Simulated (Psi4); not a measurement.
# CH3F (fluoromethane) at B3LYP/def2-TZVPP

What is the energy change on altering one bond length of CH3F (fluoromethane) at B3LYP/def2-TZVPP? 

The calculation is run with Psi4 1.11.

2 further runs of the same task are left out: 2 set aside as unsound or not needed. Runs told in other sessions of the task aren't counted.

**Experimental background.**

From NIST CCCBDB, for the gas: dipole moment 1.85 D.

How close the calculation comes is told below.

## Step 1: The structure to begin with

CH3F has 5 atoms, charge 0, and is taken as a singlet. As SMILES, `CF`. The coordinates come from a PBE0-D4/def2-TZVP relaxation.

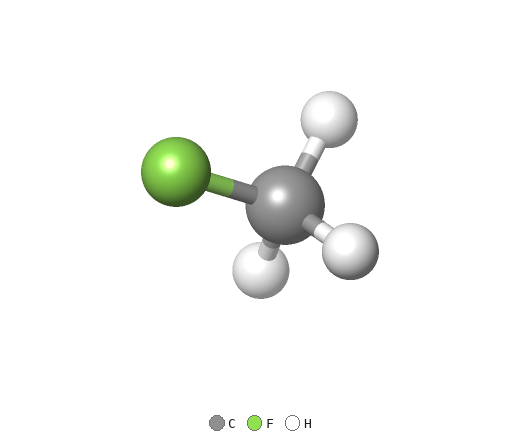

The structure, seen from a chosen angle (carbon grey, fluorine green, hydrogen white).

## Step 2: A single-point energy at B3LYP/def2-TZVPP

input.dat

```
memory 1600 MB

molecule geom {
  0 1
  C     -0.050700     0.032900     0.007800
  F      1.094100    -0.710500    -0.168600
  H     -0.918700    -0.626900    -0.058000
  H     -0.104800     0.796000    -0.772000
  H     -0.019800     0.508500     0.990700
  units angstrom
  symmetry c1
  no_reorient
  no_com
}

set basis def2-TZVPP
set puream true
set e_convergence 1e-09
set d_convergence 1e-08
set scf_type pk
set dft_radial_points 99
set dft_spherical_points 590

result, w = energy('b3lyp', return_wfn=True)
oeprop(w, 'MAYER_INDICES', 'DIPOLE', 'WIBERG_LOWDIN_INDICES', title='B3LYP')
```

Command:

```bash
$ psi4 -n 1 input.dat output.dat
```

output.dat:

```text
[...]
  Running in c1 symmetry.
[...]
  Nuclear repulsion =   37.451250055602642
[...]
  Multiplicity = 1
[...]
  Nalpha       = 9
  Nbeta        = 9
[...]
    Number of basis functions: 104
[...]
   @RKS iter   1:  -139.68392201230091   -3.26551e-01   5.00378e-03 DIIS/ADIIS
[...]
   @RKS iter   9:  -139.80812649957798   -1.01181e-11   2.85338e-09 DIIS
[...]
    Orbital Energies [Eh]
    ---------------------
    Doubly Occupied:
       1A    -24.664620     2A    -10.245285     3A     -1.195618
       4A     -0.704166     5A     -0.495053     6A     -0.488143
       7A     -0.488126     8A     -0.351400     9A     -0.351389
[...]
  @RKS Final Energy:  -139.80812649957798
   => Energetics <=
    Nuclear Repulsion Energy =             37.4512500556026424
    One-Electron Energy =                -266.6730377334977788
    Two-Electron Energy =                 103.1725626540082317
    DFT Exchange-Correlation Energy =     -13.7589014756910810
    Empirical Dispersion Energy =           0.0000000000000000
    VV10 Nonlocal Energy =                  0.0000000000000000
    Total Energy =                       -139.8081264995779804
[...]
 Multipole Moments:
 ------------------------------------------------------------------------------------
     Multipole            Electronic (a.u.)      Nuclear  (a.u.)        Total (a.u.)
 ------------------------------------------------------------------------------------
 L = 1.  Multiply by 2.5417464519 to convert [e a0] to [Debye]
 Dipole X            :        -16.6491751           16.0615382           -0.5876369
 Dipole Y            :         10.8119167          -10.4303433            0.3815734
 Dipole Z            :          2.5659007           -2.4753523            0.0905484
 Magnitude           :                                                    0.7064803
[...]
```

It took 16 s on 1 thread of Intel Xeon Platinum 8259CL at 2.50GHz (Skylake/Cascade Lake), shared host; peak memory 0.64 GiB.

## Step 3: The distorted shape: energy and gradient at B3LYP/def2-TZVPP

input.dat

```
memory 1.6 GB

molecule {
  C     -0.034471    -0.196017     0.241726
  F      1.110329    -0.939417     0.065326
  H     -0.902471    -0.855817     0.175926
  H     -0.104800     0.796000    -0.772000
  H     -0.003571     0.279583     1.224626
  symmetry c1
}

set {
  basis                def2-TZVPP
  puream               true
  e_convergence        1e-09
  d_convergence        1e-08
  scf_type             pk
  dft_radial_points    99
  dft_spherical_points 590
}

energy_value, wavefunction = gradient('b3lyp', return_wfn=True)
oeprop(wavefunction, 'LOWDIN_CHARGES', 'WIBERG_LOWDIN_INDICES', 'DIPOLE')
```

Command:

```bash
$ psi4 -n 1 input.dat output.dat
```

output.dat:

```text
[...]
  Running in c1 symmetry.
[...]
  Nuclear repulsion =   36.431437655042977
[...]
  Multiplicity = 1
[...]
  Nalpha       = 9
  Nbeta        = 9
[...]
    Number of basis functions: 104
[...]
   @RKS iter   1:  -139.64916120626663   -3.74800e-01   4.82882e-03 ADIIS/DIIS
[...]
   @RKS iter  10:  -139.77153038949990   -1.81899e-12   1.96133e-09 DIIS
[...]
    Orbital Energies [Eh]
    ---------------------
    Doubly Occupied:
       1A    -24.675331     2A    -10.275266     3A     -1.203899
       4A     -0.691670     5A     -0.501530     6A     -0.494677
       7A     -0.465358     8A     -0.358102     9A     -0.331900
[...]
  @RKS Final Energy:  -139.77153038949990
   => Energetics <=
    Nuclear Repulsion Energy =             36.4314376550429770
    One-Electron Energy =                -264.5870470940324140
    Two-Electron Energy =                 102.0642722702032898
    DFT Exchange-Correlation Energy =     -13.6801932207137487
    Empirical Dispersion Energy =           0.0000000000000000
    VV10 Nonlocal Energy =                  0.0000000000000000
    Total Energy =                       -139.7715303894999010
[...]
  -Total Gradient:
     Atom            X                  Y                   Z
    ------   -----------------  -----------------  -----------------
       1        0.002860606656    -0.049085365138     0.050621481780
       2        0.002468786561    -0.003255822320     0.001412430249
       3       -0.001180234112    -0.004042388242     0.005318715872
       4       -0.003013751627     0.060354707347    -0.062757875353
       5       -0.001135294196    -0.003970958369     0.005404960745
[...]
 Multipole Moments:
 ------------------------------------------------------------------------------------
     Multipole            Electronic (a.u.)      Nuclear  (a.u.)        Total (a.u.)
 ------------------------------------------------------------------------------------
 L = 1.  Multiply by 2.5417464519 to convert [e a0] to [Debye]
 Dipole X            :          2.5186212           -3.0752392           -0.5566180
 Dipole Y            :         -1.9165131            2.1897627            0.2732496
 Dipole Z            :         -0.0840379            0.2652844            0.1812465
 Magnitude           :                                                    0.6460180
[...]
```

Run time: 25 s. Hardware: 1 thread of Intel Xeon Platinum 8259CL at 2.50GHz (Skylake/Cascade Lake), shared host; peak memory 0.64 GiB.

## Step 4: Outcome

At B3LYP/def2-TZVPP:

| quantity | value |
| --- | --- |
| first shape: total energy | -139.80813 Eh |
| first shape: dipole moment | 1.80 D |
| first shape: HOMO energy | -9.56 eV |
| first shape: LUMO energy | 1.29 eV |
| first shape: HOMO–LUMO gap | 10.85 eV |
| distorted shape: total energy | -139.77153 Eh |
| distorted shape: dipole moment | 1.64 D |
| distorted shape: HOMO energy | -9.03 eV |
| distorted shape: LUMO energy | 0.35 eV |
| distorted shape: HOMO–LUMO gap | 9.38 eV |
| distorted shape: largest force on an atom | 4.480 eV/Å |
| energy change with the C1–H4 bond stretched from 1.092 to 1.420 Å | 0.996 eV |

In words: With the C1–H4 bond stretched from 1.092 to 1.420 Å the energy rises by 1.00 eV (23.0 kcal/mol). The first shape isn't relaxed at this level, so the change isn't measured from a minimum. Experiment gives 1.85 D for the dipole moment (NIST CCCBDB), so the computed value is 0.05 D (2.9 %) too low.
